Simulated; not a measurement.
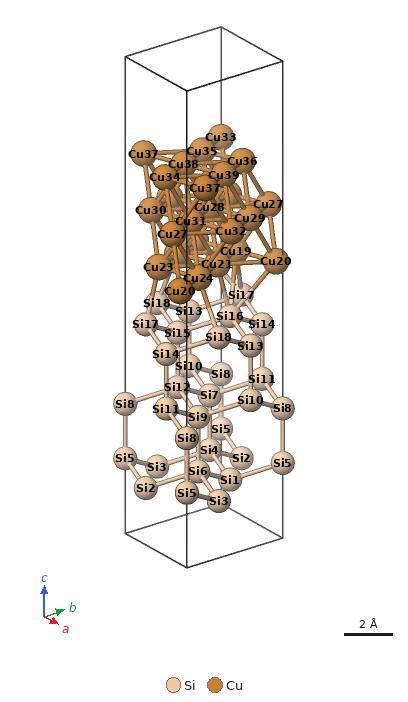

Figure 1. The starting structure (ball-and-stick view of the cell of the calculation, with the vacuum cut short, seen slightly off an axis; atoms are numbered from 1 in the order of the input).

## Geometry relaxation, with input and output: Cu$_{7}$Si$_{6}$ (part 1 of 5)

Cu$_{7}$Si$_{6}$ (interface cell, 39 atoms in the cell), computed with DFT PBE, scalar-relativistic, plane waves, PAW, no spin polarisation.

The structure derives from an entry of the Crystallography Open Database. It belongs to a series of runs on one base structure; here: film shifted by (0.5, 0.5) in the plane. Figures and captions count atoms from 1; the log counts them from 0 in places.

## What the program printed
```
Engine: dft, x86_64-unknown-linux-gnu
Pseudopotentials: kind: paw
Pseudopotential: Si, paw, valence charge 4, recommended cutoff 420 eV (normal), Si.paw
Pseudopotential: Cu, paw, valence charge 19, recommended cutoff 420 eV (normal), Cu.paw
Functional definition: PBE
  parameter kappa = 0.804
  parameter beta = 0.06672455060314922
  exchange = pbe_x(kappa = kappa, mu = beta*pi^2/3)
  correlation = pbe_c(beta = beta)
Crystal: 39 atoms, lattice volume = 1115.685 Å³
Basis set: ecut = 420 eV, 21863 PW (Γ), exchange–correlation on 90×90×384 points (8 copies of the dense FFT grid, shifted against one another)
Bands: 283, of which v1, the nominal top of the filled ones, is band 236 counted from 1 (235 counted from 0)
Symmetry: 1 space group operations
Space group: P1 (ITA 1), of the structure as read, at distance tolerance 1.0e-4 Å
k-points: 20 of 36 (time reversal used)
Non-local potential: Si, projectors of the file, l = 0: 2, l = 1: 2, l = 2: 2
Non-local potential: Cu, projectors of the file, l = 0: 3, l = 1: 2, l = 2: 3, l = 3: 1
PAW form: soft (Blöchl's): semilocal exchange-correlation on the pseudo side does not see the compensation charge
PAW one-centre angular grid: Si, 110 points (default); XC on 64 Gauss nodes
PAW one-centre angular grid: Cu, 590 points (default); XC on 64 Gauss nodes
Initial density: superposition of atomic densities (neutral atoms: chi_scale 0, normalization atom), corrected by the library's trained network
Initial wavefunctions: pseudopotential atomic-orbital guess
Functional: x = pbe(κ = 0.804, μ = 0.2195149727645171), c = pbe(β = 0.06672455060314922)
SCF iter   1: F=—  HF=-150564.281552 eV  |F-HF|=—  |Δ(HF+E_count)|=         —  Δρ=3.13e-3  dr2=1.57e0  ethr=1.77e-3  p=0.019 e·Å  D=3.06e-3 V/Å  ΔV_dip=-0.09 eV  dr2_dipole=1.00e0  V_vac-E_F(+/−)=4.86/4.95 eV  ⟨swp⟩=7.7  Hψ=25535  notcnv=0  defer=303
efield: sawtooth ramp at fractional position 0.9800 (placed from the atoms, in the widest stretch of the axis that holds none; the zero of the levels goes with the place), width 0.0400; the density the first Hamiltonian is built on has a dipole p = 0.019 e·Å; the dipole correction subtracts the counter field D = 3.06e-3 V/Å, which shifts the + side's vacuum level by -0.09 eV against the − side's; the planar-averaged density in the ramp window peaks in size at 6.0e-5 e/Å³
preconditioner: auto → LDOS  [metal: Δε(μ)=0.002 eV  Ē_g=6.631 eV  σ=0.100 eV  W_gap=0.01  n_scr=266 (ndim 8)  ℏωp=19.4 eV  f_vac=0.415  D(μ)=23.26/eV (n_scr^D=136)  β→1.0]
SCF iter   2: F=—  HF=-150564.271116 eV  |F-HF|=—  |Δ(HF+E_count)|=   1.04e-2  Δρ=3.16e-3  dr2=3.52e-1  ethr=3.33e-4  p=0.019 e·Å  D=3.10e-3 V/Å  ΔV_dip=-0.09 eV  dr2_dipole=2.15e-1  V_vac-E_F(+/−)=4.82/4.91 eV  ⟨swp⟩=2.1  Hψ=7419  notcnv=0  defer=461
SCF iter   3: F=—  HF=-150564.283135 eV  |F-HF|=—  |Δ(HF+E_count)|=   1.20e-2  Δρ=4.59e-3  dr2=1.98e-1  ethr=7.47e-5  p=0.010 e·Å  D=1.61e-3 V/Å  ΔV_dip=-0.05 eV  dr2_dipole=3.84e-2  V_vac-E_F(+/−)=4.83/4.87 eV  ⟨swp⟩=2.0  Hψ=7854  notcnv=0  defer=461
SCF iter   4: F=—  HF=-150564.254314 eV  |F-HF|=—  |Δ(HF+E_count)|=   2.88e-2  Δρ=1.46e-3  dr2=5.74e-2  ethr=4.20e-5  p=0.009 e·Å  D=1.50e-3 V/Å  ΔV_dip=-0.04 eV  dr2_dipole=7.84e-4  V_vac-E_F(+/−)=4.82/4.87 eV  ⟨swp⟩=2.2  Hψ=7703  notcnv=0  defer=461
SCF iter   5: F=—  HF=-150564.251114 eV  |F-HF|=—  |Δ(HF+E_count)|=   3.20e-3  Δρ=7.09e-4  dr2=1.36e-2  ethr=1.22e-5  p=-0.005 e·Å  D=-7.81e-4 V/Å  ΔV_dip=0.02 eV  dr2_dipole=2.96e-3  V_vac-E_F(+/−)=4.84/4.82 eV  ⟨swp⟩=2.2  Hψ=8055  notcnv=0  defer=369
SCF iter   6: F=—  HF=-150564.250240 eV  |F-HF|=—  |Δ(HF+E_count)|=   8.74e-4  Δρ=3.55e-4  dr2=4.69e-3  ethr=2.88e-6  p=-0.011 e·Å  D=-1.73e-3 V/Å  ΔV_dip=0.05 eV  dr2_dipole=1.16e-3  V_vac-E_F(+/−)=4.84/4.79 eV  ⟨swp⟩=2.0  Hψ=7708  notcnv=0  defer=366
SCF iter   7: F=—  HF=-150564.249842 eV  |F-HF|=—  |Δ(HF+E_count)|=   3.99e-4  Δρ=2.05e-4  dr2=2.23e-3  ethr=9.95e-7  p=-0.017 e·Å  D=-2.78e-3 V/Å  ΔV_dip=0.08 eV  dr2_dipole=1.20e-3  V_vac-E_F(+/−)=4.84/4.76 eV  ⟨swp⟩=2.0  Hψ=7416  notcnv=0  defer=366
SCF iter   8: F=—  HF=-150564.249680 eV  |F-HF|=—  |Δ(HF+E_count)|=   1.62e-4  Δρ=1.79e-4  dr2=8.14e-4  ethr=4.74e-7  p=-0.023 e·Å  D=-3.67e-3 V/Å  ΔV_dip=0.11 eV  dr2_dipole=3.03e-4  V_vac-E_F(+/−)=4.85/4.74 eV  ⟨swp⟩=2.0  Hψ=7512  notcnv=0  defer=366
SCF iter   9: F=—  HF=-150564.249639 eV  |F-HF|=—  |Δ(HF+E_count)|=   4.05e-5  Δρ=9.58e-5  dr2=2.29e-4  ethr=1.73e-7  p=-0.025 e·Å  D=-3.98e-3 V/Å  ΔV_dip=0.11 eV  dr2_dipole=3.60e-5  V_vac-E_F(+/−)=4.85/4.73 eV  ⟨swp⟩=2.0  Hψ=7394  notcnv=0  defer=366
SCF iter  10: F=—  HF=-150564.249657 eV  |F-HF|=—  |Δ(HF+E_count)|=   1.77e-5  Δρ=6.93e-5  dr2=8.53e-5  ethr=4.86e-8  p=-0.025 e·Å  D=-4.06e-3 V/Å  ΔV_dip=0.12 eV  dr2_dipole=3.14e-6  V_vac-E_F(+/−)=4.85/4.73 eV  ⟨swp⟩=2.0  Hψ=7459  notcnv=0  defer=366
SCF iter  11: F=—  HF=-150564.249661 eV  |F-HF|=—  |Δ(HF+E_count)|=   3.73e-6  Δρ=4.04e-5  dr2=3.19e-5  ethr=1.81e-8  p=-0.025 e·Å  D=-4.00e-3 V/Å  ΔV_dip=0.11 eV  dr2_dipole=2.83e-6  V_vac-E_F(+/−)=4.84/4.73 eV  ⟨swp⟩=2.0  Hψ=7335  notcnv=0  defer=366
SCF iter  12: F=-150564.249654 eV  HF=-150564.249660 eV  |F-HF|=6.20e-6  |Δ(HF+E_count)|=   8.92e-7  Δρ=1.86e-5  dr2=9.92e-6  ethr=4.78e-9  p=-0.024 e·Å  D=-3.97e-3 V/Å  ΔV_dip=0.11 eV  dr2_dipole=2.87e-7  V_vac-E_F(+/−)=4.84/4.73 eV  ⟨swp⟩=24.9  Hψ=67181  notcnv=0
SCF 1 converged in 12 iterations: F = -150564.249654 eV  dr2 = 9.92e-6
  greatest PAW one-centre occupation: 1.000 electrons in one spin orbital (limit 2), on the Cu atom at site 19 (counted from 0), in its partial waves of l = 0
relax step   1: F+E_penalty+E_count = -150564.24965363 eV  Δ(F+E_penalty+E_count) = +0.000e0 eV  max|allowed force component| = 9.314e-1 eV/Å  Δτ_max = 0.0000 Å  (12 SCF iters, dr2 threshold 2.25e-5 eV, accepted)
Initial density: handed on by an earlier stage of this run
Initial wavefunctions: those handed on with the density
iter 1 solved again at ethr=7.22e-4 eV; its pass at ethr=3.10e-3 eV (dr2=3.40e0 eV) is discarded
SCF iter   1: F=—  HF=-150565.049905 eV  |F-HF|=—  |Δ(HF+E_count)|=         —  Δρ=1.03e-2  dr2=3.44e0  ethr=7.22e-4  p=-0.024 e·Å  D=-3.97e-3 V/Å  ΔV_dip=0.11 eV  dr2_dipole=2.38e0  V_vac-E_F(+/−)=4.75/4.64 eV  ⟨swp⟩=1.0  Hψ=21852  notcnv=0  defer=770
efield: sawtooth ramp at fractional position 0.9800 (handed on by an earlier solve), width 0.0400; the density the first Hamiltonian is built on has a dipole p = -0.024 e·Å; the dipole correction subtracts the counter field D = -3.97e-3 V/Å, which shifts the + side's vacuum level by +0.11 eV against the − side's; the planar-averaged density in the ramp window peaks in size at 3.1e-5 e/Å³
preconditioner: auto → LDOS  [metal: Δε(μ)=0.007 eV  Ē_g=6.722 eV  σ=0.100 eV  W_gap=0.04  n_scr=266 (ndim 8)  ℏωp=19.4 eV  f_vac=0.423  D(μ)=19.78/eV (n_scr^D=94)  β→1.0]
SCF iter   2: F=—  HF=-150564.994332 eV  |F-HF|=—  |Δ(HF+E_count)|=   5.56e-2  Δρ=1.23e-2  dr2=1.10e0  ethr=7.22e-4  p=-0.063 e·Å  D=-1.02e-2 V/Å  ΔV_dip=0.29 eV  dr2_dipole=8.88e-2  V_vac-E_F(+/−)=4.93/4.64 eV  ⟨swp⟩=2.0  Hψ=7694  notcnv=0  defer=770
SCF iter   3: F=—  HF=-150564.938104 eV  |F-HF|=—  |Δ(HF+E_count)|=   5.62e-2  Δρ=1.19e-2  dr2=1.49e0  ethr=2.34e-4  p=-0.035 e·Å  D=-5.61e-3 V/Å  ΔV_dip=0.16 eV  dr2_dipole=4.86e-1  V_vac-E_F(+/−)=4.79/4.63 eV  ⟨swp⟩=2.0  Hψ=11106  notcnv=0  defer=774
SCF iter   4: F=—  HF=-150564.752990 eV  |F-HF|=—  |Δ(HF+E_count)|=   1.85e-1  Δρ=8.07e-4  dr2=4.02e-2  ethr=2.34e-4  p=-0.040 e·Å  D=-6.48e-3 V/Å  ΔV_dip=0.19 eV  dr2_dipole=7.45e-5  V_vac-E_F(+/−)=4.83/4.65 eV  ⟨swp⟩=2.0  Hψ=7651  notcnv=0  defer=774
SCF iter   5: F=—  HF=-150564.754868 eV  |F-HF|=—  |Δ(HF+E_count)|=   1.88e-3  Δρ=1.19e-3  dr2=2.03e-2  ethr=8.52e-6  p=-0.036 e·Å  D=-5.80e-3 V/Å  ΔV_dip=0.17 eV  dr2_dipole=4.00e-3  V_vac-E_F(+/−)=4.82/4.66 eV  ⟨swp⟩=2.1  Hψ=8475  notcnv=0  defer=774
SCF iter   6: F=—  HF=-150564.753200 eV  |F-HF|=—  |Δ(HF+E_count)|=   1.67e-3  Δρ=4.54e-4  dr2=7.82e-3  ethr=4.32e-6  p=-0.036 e·Å  D=-5.76e-3 V/Å  ΔV_dip=0.17 eV  dr2_dipole=2.36e-3  V_vac-E_F(+/−)=4.82/4.66 eV  ⟨swp⟩=2.0  Hψ=7605  notcnv=0  defer=774
SCF iter   7: F=—  HF=-150564.752610 eV  |F-HF|=—  |Δ(HF+E_count)|=   5.90e-4  Δρ=2.40e-4  dr2=1.73e-3  ethr=1.66e-6  p=-0.035 e·Å  D=-5.70e-3 V/Å  ΔV_dip=0.16 eV  dr2_dipole=7.64e-4  V_vac-E_F(+/−)=4.82/4.65 eV  ⟨swp⟩=2.0  Hψ=7626  notcnv=0  defer=774
SCF iter   8: F=—  HF=-150564.752486 eV  |F-HF|=—  |Δ(HF+E_count)|=   1.23e-4  Δρ=2.01e-4  dr2=4.30e-4  ethr=3.68e-7  p=-0.036 e·Å  D=-5.78e-3 V/Å  ΔV_dip=0.17 eV  dr2_dipole=8.58e-5  V_vac-E_F(+/−)=4.82/4.65 eV  ⟨swp⟩=2.0  Hψ=7691  notcnv=0  defer=774
SCF iter   9: F=-150564.752437 eV  HF=-150564.752451 eV  |F-HF|=1.42e-5  |Δ(HF+E_count)|=   3.51e-5  Δρ=5.63e-5  dr2=5.14e-5  ethr=1.15e-8  p=-0.036 e·Å  D=-5.85e-3 V/Å  ΔV_dip=0.17 eV  dr2_dipole=3.41e-6  V_vac-E_F(+/−)=4.82/4.65 eV  ⟨swp⟩=21.4  Hψ=69072  notcnv=0
SCF 2 converged in 9 iterations: F = -150564.752437 eV  dr2 = 5.14e-5
[... from here on the iterations of each SCF are left out, up to the last one ...]
relax step   2: F+E_penalty+E_count = -150564.75243691 eV  Δ(F+E_penalty+E_count) = -5.028e-1 eV  max|allowed force component| = 4.664e-1 eV/Å  Δτ_max = 0.1774 Å  (9 SCF iters, dr2 threshold 5.42e-5 eV, accepted)
[... from here on the SCF iterations and repeated set-up lines of each step are left out, up to the last step ...]
SCF 3 converged in 10 iterations: F = -150564.866967 eV  dr2 = 7.53e-6
relax step   3: F+E_penalty+E_count = -150564.86696685 eV  Δ(F+E_penalty+E_count) = -1.145e-1 eV  max|allowed force component| = 2.261e-1 eV/Å  Δτ_max = 0.1001 Å  (10 SCF iters, dr2 threshold 1.36e-5 eV, accepted)
SCF 4 converged in 9 iterations: F = -150564.878734 eV  dr2 = 7.60e-6
relax step   4: F+E_penalty+E_count = -150564.87873407 eV  Δ(F+E_penalty+E_count) = -1.177e-2 eV  max|allowed force component| = 1.049e-1 eV/Å  Δτ_max = 0.1876 Å  (9 SCF iters, dr2 threshold 1.20e-5 eV, accepted)
SCF 5 converged in 12 iterations: F = -150564.918841 eV  dr2 = 1.50e-6
relax step   5: F+E_penalty+E_count = -150564.91884093 eV  Δ(F+E_penalty+E_count) = -4.011e-2 eV  max|allowed force component| = 2.148e-1 eV/Å  Δτ_max = 0.2000 Å  (12 SCF iters, dr2 threshold 2.37e-6 eV, accepted)
SCF 6 converged in 8 iterations: F = -150564.976137 eV  dr2 = 9.79e-6
relax step   6: F+E_penalty+E_count = -150564.97613729 eV  Δ(F+E_penalty+E_count) = -5.730e-2 eV  max|allowed force component| = 2.722e-1 eV/Å  Δτ_max = 0.1952 Å  (8 SCF iters, dr2 threshold 9.94e-6 eV, accepted)
SCF 7 converged in 8 iterations: F = -150565.058211 eV  dr2 = 2.37e-5
relax step   7: F+E_penalty+E_count = -150565.05821059 eV  Δ(F+E_penalty+E_count) = -8.207e-2 eV  max|allowed force component| = 2.461e-1 eV/Å  Δτ_max = 0.2000 Å  (8 SCF iters, dr2 threshold 7.41e-5 eV, accepted)
SCF 8 converged in 8 iterations: F = -150565.103556 eV  dr2 = 2.55e-5
relax step   8: F+E_penalty+E_count = -150565.10355638 eV  Δ(F+E_penalty+E_count) = -4.535e-2 eV  max|allowed force component| = 1.660e-1 eV/Å  Δτ_max = 0.1945 Å  (8 SCF iters, dr2 threshold 4.95e-5 eV, accepted)
SCF 9 converged in 10 iterations: F = -150565.106371 eV  dr2 = 1.15e-5
relax step   9: F+E_penalty+E_count = -150565.10637138 eV  Δ(F+E_penalty+E_count) = -2.815e-3 eV  max|allowed force component| = 2.335e-1 eV/Å  Δτ_max = 0.1638 Å  (10 SCF iters, dr2 threshold 1.25e-5 eV, accepted)
SCF 10 converged in 9 iterations: F = -150565.114432 eV  dr2 = 2.79e-6
relax step  10: F+E_penalty+E_count = -150565.11443240 eV  Δ(F+E_penalty+E_count) = -8.061e-3 eV  max|allowed force component| = 8.077e-2 eV/Å  Δτ_max = 0.0914 Å  (9 SCF iters, dr2 threshold 2.48e-5 eV, accepted)
SCF iter   1: F=—  HF=-150565.126889 eV  |F-HF|=—  |Δ(HF+E_count)|=         —  Δρ=1.65e-3  dr2=3.66e-2  ethr=5.64e-5  p=-0.016 e·Å  D=-2.61e-3 V/Å  ΔV_dip=0.07 eV  dr2_dipole=1.60e-2  V_vac-E_F(+/−)=4.78/4.71 eV  ⟨swp⟩=3.0  Hψ=9984  notcnv=0  defer=788
efield: sawtooth ramp at fractional position 0.9800 (handed on by an earlier solve), width 0.0400; the density the first Hamiltonian is built on has a dipole p = -0.016 e·Å; the dipole correction subtracts the counter field D = -2.61e-3 V/Å, which shifts the + side's vacuum level by +0.07 eV against the − side's; the planar-averaged density in the ramp window peaks in size at 1.4e-5 e/Å³
preconditioner: auto → LDOS  [metal: Δε(μ)=0.022 eV  Ē_g=6.724 eV  σ=0.100 eV  W_gap=0.12  n_scr=266 (ndim 8)  ℏωp=19.4 eV  f_vac=0.428  D(μ)=13.33/eV (n_scr^D=66)  β→1.0]
SCF iter   2: F=—  HF=-150565.120944 eV  |F-HF|=—  |Δ(HF+E_count)|=   5.95e-3  Δρ=7.77e-4  dr2=5.96e-3  ethr=7.78e-6  p=-0.022 e·Å  D=-3.50e-3 V/Å  ΔV_dip=0.10 eV  dr2_dipole=5.27e-4  V_vac-E_F(+/−)=4.79/4.69 eV  ⟨swp⟩=2.0  Hψ=10779  notcnv=0  defer=788
SCF iter   3: F=—  HF=-150565.121231 eV  |F-HF|=—  |Δ(HF+E_count)|=   2.87e-4  Δρ=1.16e-3  dr2=9.49e-3  ethr=1.27e-6  p=-0.018 e·Å  D=-2.94e-3 V/Å  ΔV_dip=0.08 eV  dr2_dipole=1.56e-4  V_vac-E_F(+/−)=4.78/4.70 eV  ⟨swp⟩=2.0  Hψ=9581  notcnv=0  defer=788
SCF iter   4: F=—  HF=-150565.119515 eV  |F-HF|=—  |Δ(HF+E_count)|=   1.72e-3  Δρ=1.11e-4  dr2=2.03e-4  ethr=1.27e-6  p=-0.019 e·Å  D=-3.09e-3 V/Å  ΔV_dip=0.09 eV  dr2_dipole=3.39e-5  V_vac-E_F(+/−)=4.79/4.70 eV  ⟨swp⟩=2.0  Hψ=8123  notcnv=0  defer=788
SCF iter   5: F=—  HF=-150565.119518 eV  |F-HF|=—  |Δ(HF+E_count)|=   3.49e-6  Δρ=1.09e-4  dr2=1.14e-4  ethr=4.30e-8  p=-0.019 e·Å  D=-3.08e-3 V/Å  ΔV_dip=0.09 eV  dr2_dipole=4.09e-6  V_vac-E_F(+/−)=4.79/4.70 eV  ⟨swp⟩=3.0  Hψ=10821  notcnv=0  defer=788
SCF iter   6: F=—  HF=-150565.119516 eV  |F-HF|=—  |Δ(HF+E_count)|=   2.06e-6  Δρ=3.71e-5  dr2=3.75e-5  ethr=2.42e-8  p=-0.019 e·Å  D=-3.09e-3 V/Å  ΔV_dip=0.09 eV  dr2_dipole=1.03e-5  V_vac-E_F(+/−)=4.79/4.70 eV  ⟨swp⟩=2.0  Hψ=7475  notcnv=0  defer=788
SCF iter   7: F=—  HF=-150565.119699 eV  |F-HF|=—  |Δ(HF+E_count)|=   1.83e-4  Δρ=2.56e-5  dr2=1.39e-5  ethr=7.96e-9  p=-0.019 e·Å  D=-3.08e-3 V/Å  ΔV_dip=0.09 eV  dr2_dipole=3.46e-6  V_vac-E_F(+/−)=4.79/4.70 eV  ⟨swp⟩=2.6  Hψ=7761  notcnv=0  defer=788
SCF iter   8: F=—  HF=-150565.119699 eV  |F-HF|=—  |Δ(HF+E_count)|=   6.08e-7  Δρ=1.97e-5  dr2=5.11e-6  ethr=2.96e-9  p=-0.019 e·Å  D=-3.07e-3 V/Å  ΔV_dip=0.09 eV  dr2_dipole=1.04e-6  V_vac-E_F(+/−)=4.79/4.70 eV  ⟨swp⟩=2.0  Hψ=7472  notcnv=0  defer=788
SCF iter   9: F=—  HF=-150565.119698 eV  |F-HF|=—  |Δ(HF+E_count)|=   5.44e-7  Δρ=5.12e-6  dr2=4.19e-7  ethr=1.09e-9  p=-0.019 e·Å  D=-3.07e-3 V/Å  ΔV_dip=0.09 eV  dr2_dipole=2.30e-8  V_vac-E_F(+/−)=4.79/4.70 eV  ⟨swp⟩=2.0  Hψ=7519  notcnv=0  defer=788
SCF iter  10: F=—  HF=-150565.119698 eV  |F-HF|=—  |Δ(HF+E_count)|=   1.46e-7  Δρ=3.38e-6  dr2=1.40e-7  ethr=8.90e-11  p=-0.019 e·Å  D=-3.07e-3 V/Å  ΔV_dip=0.09 eV  dr2_dipole=4.85e-10  V_vac-E_F(+/−)=4.79/4.70 eV  ⟨swp⟩=2.2  Hψ=7936  notcnv=0  defer=788
SCF iter  11: F=-150565.119698 eV  HF=-150565.119698 eV  |F-HF|=3.35e-9  |Δ(HF+E_count)|=   7.90e-8  Δρ=2.06e-6  dr2=5.55e-8  ethr=2.12e-11  p=-0.019 e·Å  D=-3.07e-3 V/Å  ΔV_dip=0.09 eV  dr2_dipole=1.78e-9  V_vac-E_F(+/−)=4.79/4.70 eV  ⟨swp⟩=17.4  Hψ=46080  notcnv=0
SCF 11 converged in 11 iterations: F = -150565.119698 eV  dr2 = 5.55e-8
relax step  11: F+E_penalty+E_count = -150565.11969826 eV  Δ(F+E_penalty+E_count) = -5.266e-3 eV  max|allowed force component| = 2.253e-2 eV/Å  Δτ_max = 0.0274 Å  (11 SCF iters, accepted)
```

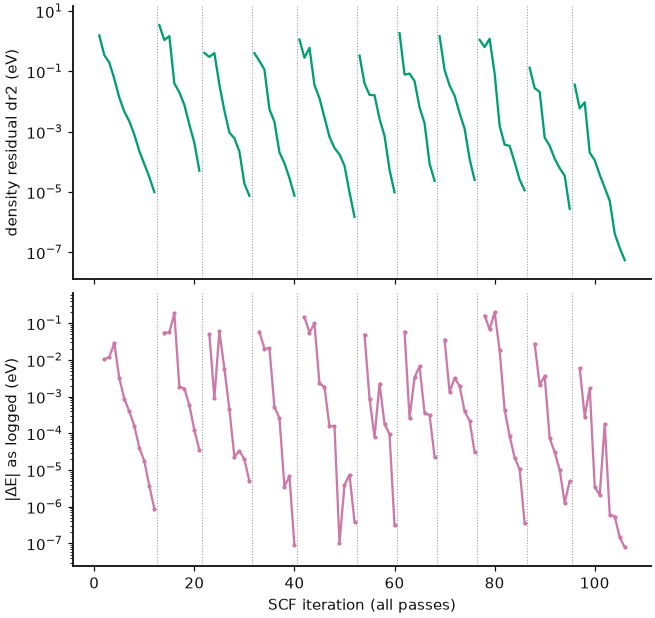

Figure 2. Convergence of the self-consistent field: density residual dr2 and size of the energy change against the SCF iteration. The dotted lines part the SCF passes of the relaxation: geometry steps, rejected trials and re-solves on a re-selected basis. The 11 passes take 8 to 12 iterations each, 106 in all.

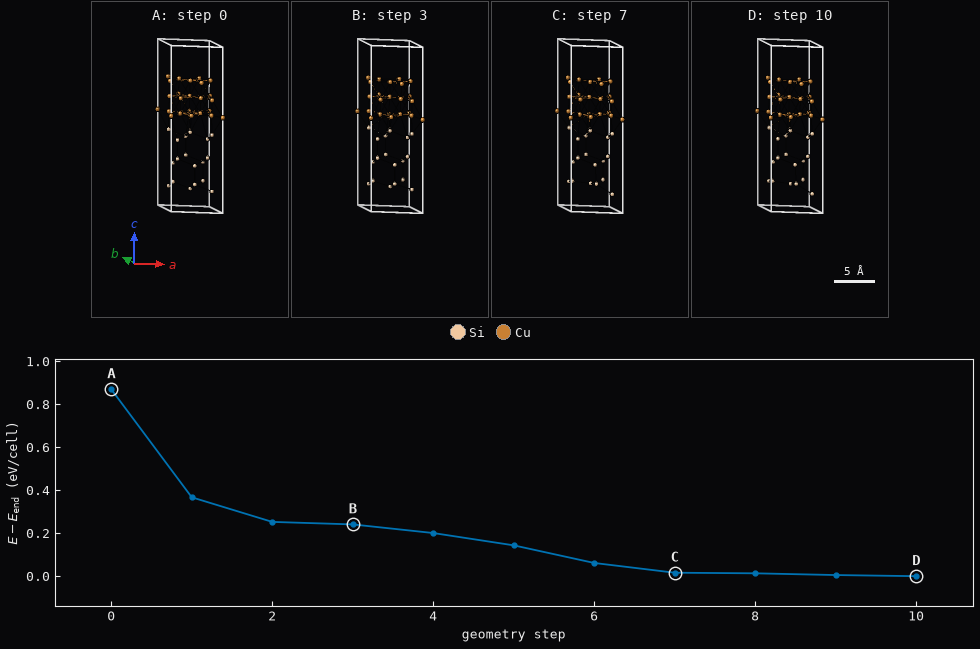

Figure 3. Frames of the relaxation (ball-and-stick view of the cell of the calculation, with the vacuum cut short (origin shifted), seen slightly off an axis) above the curves, on which the letters mark them (the first geometry is step 0 here and step 1 in the log).

Run time: the PBE relaxation behind this (39 atoms in its input) took 21 min of wall time on 8 threads of Intel Xeon Platinum 8488C (Sapphire Rapids), with a peak memory of 12 GiB. Launch command: `dft run input.yaml --threads 8 --pin off --max-ram 20480MiB --backend cpu --events-out ev --progress --plain --runs-dir out`. The host was shared with other jobs. The program was a development build.
